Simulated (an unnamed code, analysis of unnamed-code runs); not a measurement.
# The substitutional impurity Sn_Mg in MgS (Fm-3m) at charge 0, part 2 of 2

One charge state (0) of a substitutional impurity in MgS (Fm-3m), run in a cell of 64 host atoms with 1 Mg taken out and 1 Sn put in.

unnamed code; plane-wave PAW DFT, PBEsol; relaxation and single points of a defect supercell.

So far: Starting point; Relaxing the atoms, PBEsol.

## (3) Levels and charges at this geometry

Level of this step: plane-wave PAW DFT, PBEsol; single point of a neutral defect supercell on the structure relaxed with PBEsol (unnamed code).

The relaxed structure is kept and the sampling changed to a 2×2×2 shifted mesh. This run also reports how far each state near the gap is spread.

The sampling is now a 2×2×2 shifted mesh.

The input, q0.point/input.yaml:

```yaml
crystal:
  checkpoint: "../q0.relax_smeared.run"
  host: checkpoint
basis:
  ecutwfc: 420
  xc_grid: 2
hamiltonian:
  xc: pbesol
kpoints:
  mp_grid: { grid: [2, 2, 2], shift: [0.5, 0.5, 0.5] }
scf:
  occupations: { method: fermi_dirac, width: 0.01 }
  max_iter: 80
output:
  forces: true
  eigenvalues: true
  charged_corrections:
    epsilon: 5.53
    static_epsilon: 14.81
    defect_position: [0.5, 0.5, 0.5]
  eigenstates: { localisation: true }
  populations: true
  band_densities: [{ bands: [v1, v1] }, { bands: [c1, c1] }]
  write_density: true
  write_potential: true
  volumetric_format: npy
  elf: true
checkpoint:
  read: "../q0.relax_smeared.run"
  write: "../q0.point.run"
  compress: false
  write_wavefunctions: false
  write_every: 100000
```

Started as:

```console
$ dft run input.yaml --threads 4 --pin off --max-ram 14131MiB --backend cpu --events-out ev --progress --plain --runs-dir out
```

Numbers of over 12 decimals in the logs are rounded to 6 here.

Output:

```text
[...]
crystal.checkpoint: the structure is that of <dir>, a `relax` run, at its step 5: its result, under pbesol at a charge of 0 e; 64 atoms read, 0 with a starting moment; crystal.structure_sha256 for this input is
[...]
Crystal: 64 atoms, lattice volume = 1113.210 Å³
Basis set: ecut = 420 eV, 21823 PW (Γ), exchange–correlation on 144×144×144 points (8 copies of the dense FFT grid, shifted against one another)
Bands: 322, of which v1, the nominal top of the filled ones, is band 258 counted from 1 (257 counted from 0)
Symmetry: 1 space group operations
[...]
k-points: 4 of 8 (time reversal used)
[...]
SCF iter   7: F=-93632.224317 eV  HF=-93632.224317 eV  |F-HF|=3.96e-9  |Δ(HF+E_count)|=   1.38e-8  Δρ=5.91e-7  dr2=6.28e-9  ethr=1.94e-11  ⟨swp⟩=17.8  Hψ=10551  notcnv=0
SCF 1 converged in 7 iterations: F = -93632.224317 eV  dr2 = 6.28e-9
[...]
SCF converged after 7 iterations
Free energy (F): -93632.224317 eV
[...]
Internal energy: -93632.224317 eV  (E = F + TS)
E sigma→0 (E₀):  -93632.224317 eV
Fermi energy:    8.784214 eV
[...]
--- Forces (eV/Å), atoms counted from 1 ---
  atom   1  Mg    -0.00025111     0.00011239     0.00034445
  atom   2  Mg    -0.00004937     0.00616078     0.00597636
  [... 9 atoms left out ...]
  atom  12  Mg     0.04999049     0.05038667    -0.00007579
  [... 18 atoms left out ...]
  atom  31  S     -0.13951216    -0.00025770    -0.00043218
  [... 10 atoms left out ...]
  atom  42  Mg    -0.00012837     0.04986326    -0.04935307
  [... 1 atom left out ...]
  atom  44  Mg    -0.04967760     0.05007103    -0.00047303
  [... 1 atom left out ...]
  atom  46  S      0.00017045    -0.13968469    -0.00034693
  [... 6 atoms left out ...]
  atom  53  S      0.00073613     0.00031321    -0.14087461
  [... 3 atoms left out ...]
  atom  57  Sn     0.00030587    -0.00010392     0.00053828
  [... 3 atoms left out ...]
  atom  61  S      0.00033766     0.00065853     0.13859066
  atom  62  S      0.00003352     0.13948400    -0.00008111
  atom  63  S      0.13925726     0.00036589    -0.00004181
  [... 1 atom left out ...]
  max |Σ_I F_I| component: 2.68e-5 eV/Å
--- Band table (eV) ---
[...]
[... further k-points left out ...]
--- Löwdin populations: 64 sites ---
  site symbol       q [e]
     0     Mg      8.5635
     1     Mg      8.5621
  [... 9 atoms left out ...]
    11     Mg      8.5564
  [... 18 atoms left out ...]
    30      S      7.0989
  [... 10 atoms left out ...]
    41     Mg      8.5564
  [... 1 atom left out ...]
    43     Mg      8.5564
  [... 1 atom left out ...]
    45      S      7.0990
  [... 6 atoms left out ...]
    52      S      7.0989
  [... 3 atoms left out ...]
    56     Sn     13.6772
  [... 3 atoms left out ...]
    60      S      7.0990
    61      S      7.0990
    62      S      7.0990
  [... 1 atom left out ...]
  spilling = 0.009532 (of n_electrons = 516.000000)
--- Band densities, each state counted as filled ---
  window                                       electrons  max residual (eV)  cut levels
  bands: [v1, v1]                               2.000000             3.3e-9           0
  bands: [c1, c1]                               2.000000             2.3e-4           4
```

It took 1.8 min on 4 threads of Arm Neoverse V2, shared host; peak memory 5.9 GiB; 6.7 min of CPU time.

Under PBEsol at a 2×2×2 shifted mesh the largest force component on this structure is 0.14 eV/Å, so it isn't at rest in these settings.

States next to the filling edge at the first k-point, on the run's own zero (eigenstates.tsv). The participation number counts the atoms that a state is spread over, of 64; bands count from 0.

```csv
spin,band,energy (eV),occupation,participation,largest share on,share
both,252,6.285,2.00,34.7,S6,0.05
both,253,6.285,2.00,34.7,S5,0.04
both,254,6.290,2.00,34.2,S14,0.04
both,255,6.518,2.00,39.7,S5,0.03
both,256,6.518,2.00,39.7,S6,0.03
both,257,7.636,2.00,10.5,Sn57,0.24
both,258,9.939,0.00,44.9,Mg34,0.03
both,259,9.939,0.00,44.9,Mg19,0.04
both,260,10.185,0.00,32.0,Sn57,0.10
both,261,10.738,0.00,13.6,Sn57,0.21
both,262,10.738,0.00,13.6,Sn57,0.21
```

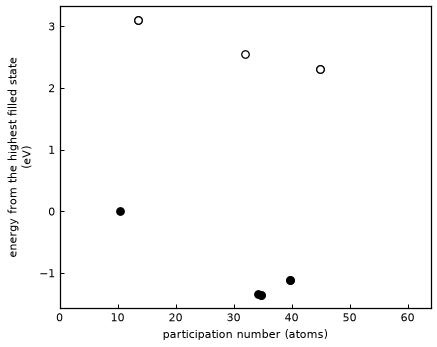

States next to the filling edge at the first k-point: energy against spread. Filled marks are occupied, open marks empty.

Under PBEsol at the first k-point of a 2×2×2 shifted mesh, the highest filled state is spread over 10 of 64 atoms, and the lowest empty one, 2.30 eV above it, is spread over 45 of 64 atoms.

Valence electrons by atom (Löwdin), nearest atoms first, with the excess over far atoms of the same element, which can also hold differences between inequivalent host sites (the log counts sites from 0):

```csv
atom,distance from the centre (Å),electrons,excess
Sn57,0.01,13.677,-
S46,2.69,7.099,-0.185
S61,2.70,7.099,-0.185
S63,2.70,7.099,-0.185
S31,2.70,7.099,-0.185
S53,2.70,7.099,-0.185
S62,2.71,7.099,-0.185
Mg42,3.70,8.556,-0.007
```

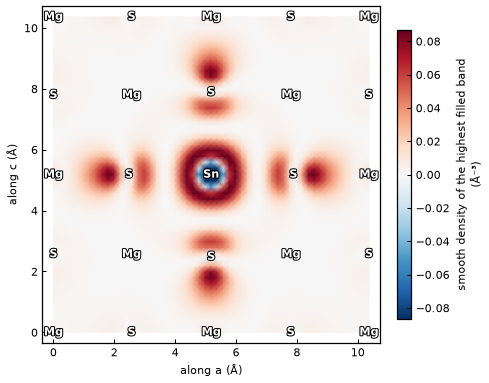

Smooth density of the highest filled band in the ac plane at fractional y = 0.500, through the centre, with atoms of Mg and S and Sn within 0.45 Å of it.

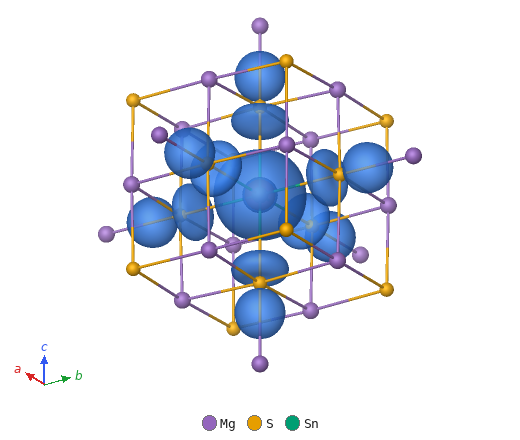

Surfaces of smooth density of the highest filled band = ±0.019 Å⁻³, which hold about 50 % of the integral of its size. The two colours are the two signs. Atoms within 5.5 Å of the centre are drawn.

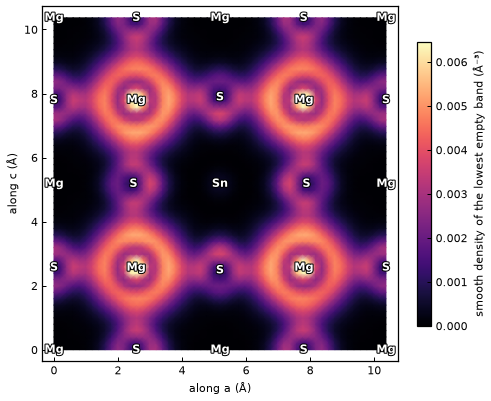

Smooth density of the lowest empty band in the ac plane at fractional y = 0.500, through the centre, with atoms of Mg and S and Sn within 0.45 Å of it.

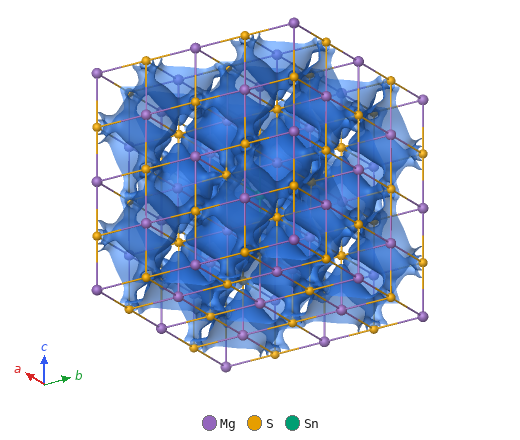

Surface of smooth density of the lowest empty band = 0.0022 Å⁻³, which holds about 70 % of the integral of its size.

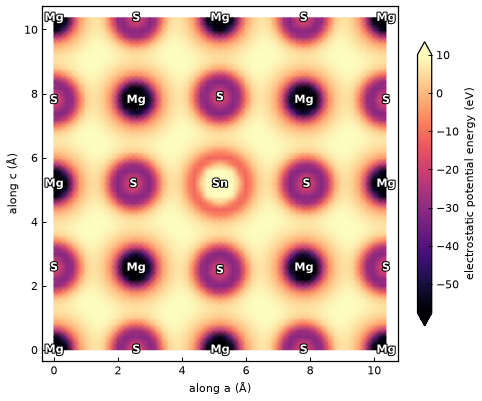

Electrostatic potential energy in the ac plane at fractional y = 0.500, through the centre, with atoms of Mg and S and Sn within 0.45 Å of it. With pseudopotentials it is smooth inside the atoms' cores, unlike the true potential.

## (4) Outcome

```json
{
 "charge": "0",
 "total moment": "none, the run has no spin polarisation",
 "energy gained in the first finished relaxation of this state as set up": "0.93 eV, from the randomly displaced start",
 "largest displacement from the ideal sites": "0.11 Å",
 "neighbours of Sn57": "S 2.70, S 2.70, S 2.70, S 2.70, S 2.70, S 2.70 Å",
 "move of Sn57 off its site": "0.00 Å",
 "highest filled state at the first k-point": "spread over 10 of 64 atoms",
 "lowest empty state at the first k-point": "2.30 eV above it, spread over 45 of 64 atoms"
}
```

In words: At charge 0 the cell relaxes by 0.93 eV from its start (a figure that depends in part on that start) in its first finished relaxation; after the last one (PBEsol) atoms stand up to 0.11 Å from the ideal sites; at the first k-point the highest filled state is spread over 10 of 64 atoms and the lowest empty one lies 2.30 eV above it. place-levels (PBEsol) holds charge 0 at 0 μB, and puts (+1/0) at 0.92 eV above the valence top, with a gap of 2.73 eV. The energy fell by 0.932 eV from the randomly displaced start; against the sites as typed, S61 ends farthest off, by 0.11 Å, once the mean shift is taken out. Limits: PBEsol makes the gap too small and tends to spread out bound carriers; spin–orbit coupling, which can matter with heavy atoms, is left out; force components of up to 0.14 eV/Å remain in a run at the final settings.

[Logs are printed without paths, hosts, clocks, repeated set-up lines and the standing remarks that a program may print on its own settings, such as how far it seeks lower states.]

[Hosts, paths, dates, database ids (printed as entryN), source tags and the programs' standing remarks are cut or masked in the printed files.]

[A defect's name tells the site on which it was built; relaxed atoms can leave that site.]

[For some hosts the program warned that the k-mesh of the response run may be too coarse for force constants and the static dielectric constant; such warnings are not shown here.]
